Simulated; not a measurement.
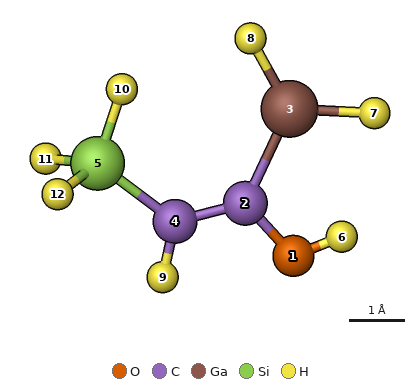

*The structure as given in the input (ball-and-stick view, seen at a tilt; atoms are numbered from 1 in the order of the input). Sticks mark near contacts.*

## Single-point calculation, with input and output: C$_{2}$H$_{7}$GaOSi

System: C$_{2}$H$_{7}$GaOSi, SMILES O[C]([GaH2])=C[SiH3].
Method: RKS PBE0-D4/def2-TZVPP.

The geometry comes from this level: PBE0-D4/def2-TZVP.

### The program's output
```
Functional definition: PBE0
  name "PBE0"
  cite "Adamo & Barone, J. Chem. Phys. 110, 6158 (1999) doi:10.1063/1.478522"
  cite "Perdew, Burke & Ernzerhof, Phys. Rev. Lett. 77, 3865 (1996) doi:10.1103/PhysRevLett.77.3865"
  parent pbe
  parameter a = 0.25
  parameter kappa = 0.804
  parameter beta = 0.06672455060314922
  exchange = (1 - a)*pbe_x(kappa = kappa, mu = beta*pi^2/3) + a*exact_x
  correlation = pbe_c(beta = beta)
1628 factors; their error is unknown
mean field evaluation 1: about -64468.2610 eV, gradient 6.2e1 eV
mean field evaluation 2: about -64440.8521 eV, gradient 1.1e2 eV
mean field evaluation 4: about -64475.9673 eV, gradient 3.8e0 eV
mean field evaluation 8: about -64475.9972 eV, gradient 1.9e-1 eV
mean field evaluation 16: about -64476.2081 eV, gradient 1.9e-4 eV
mean field -64476.20812687 eV, -2369.4569451188 hartree, gradient 6.7e-5 eV, S^2 0.000000; 0 other end points of the search recorded, 0 dependent functions left out
reference -64476.20816387 eV, -2369.4569464785 hartree; 36, 36 occupied and 245, 245 virtual orbitals, 1628 factors
Total energy: -64476.46055277 eV, -2369.4662215996 hartree
```

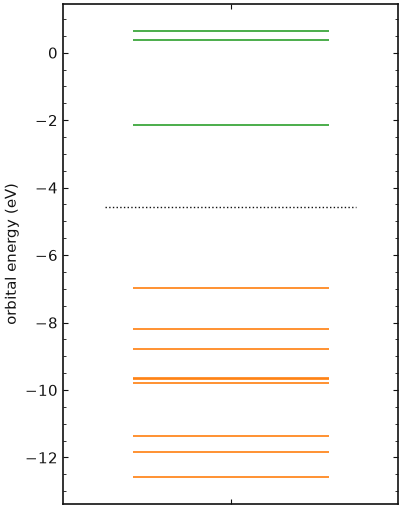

*Orbital energies near the frontier; the dotted line parts filled from empty levels, and levels within 0.02 eV of each other stand side by side.*

Highest filled −6.97 eV, lowest empty −2.15 eV, 4.82 eV apart.

This output came from the following input.

### Input file
```yaml
crystal:
  periodic: [false, false, false]
  atoms:
    - {symbol: O, position_ang: [-0.748062, 1.332441, 1.778013]}
    - {symbol: C, position_ang: [-0.227735, 0.550001, 0.783736]}
    - {symbol: Ga, position_ang: [1.658293, 0.025086, 1.050809]}
    - {symbol: C, position_ang: [-1.038055, 0.233480, -0.240111]}
    - {symbol: Si, position_ang: [-0.640363, -0.794127, -1.720662]}
    - {symbol: H, position_ang: [-0.078637, 1.490866, 2.450605]}
    - {symbol: H, position_ang: [2.204481, 0.634064, 2.404178]}
    - {symbol: H, position_ang: [2.541351, -0.851222, 0.118247]}
    - {symbol: H, position_ang: [-2.052852, 0.636178, -0.181646]}
    - {symbol: H, position_ang: [0.763590, -1.277036, -1.673975]}
    - {symbol: H, position_ang: [-1.548187, -1.971994, -1.798779]}
    - {symbol: H, position_ang: [-0.833824, -0.007747, -2.970414]}
basis:
  gaussian: {orbitals: def2-TZVPP}
hamiltonian: {xc: pbe0, dispersion: d4}
output: {orbitals: {seedname: orbitals}}
```

Launch command:
```bash
dft run in.yaml --threads 4 --pin off --events-out ev --progress --plain --max-ram 10444MiB
```

### Summary

| quantity | value |
| --- | --- |
| outcome | converged |
| total energy | −64476.4606 eV |
| mean-field energy | −64476.2082 eV |
| dispersion energy | −0.2524 eV |
| SCF solution under orbital rotations | stable |
| HOMO | −6.97 eV |
| LUMO | −2.15 eV |
| hardware | 4 threads of INTEL XEON PLATINUM @ 2.10GHz, 23 GiB of memory available, shared host |
| wall time | 3.3 s (CPU time 12 s) |
| peak memory | 0.9 GiB |

Hardware: 4 threads of Intel Xeon Platinum 8581C. The machine was shared, and the program was a development build.
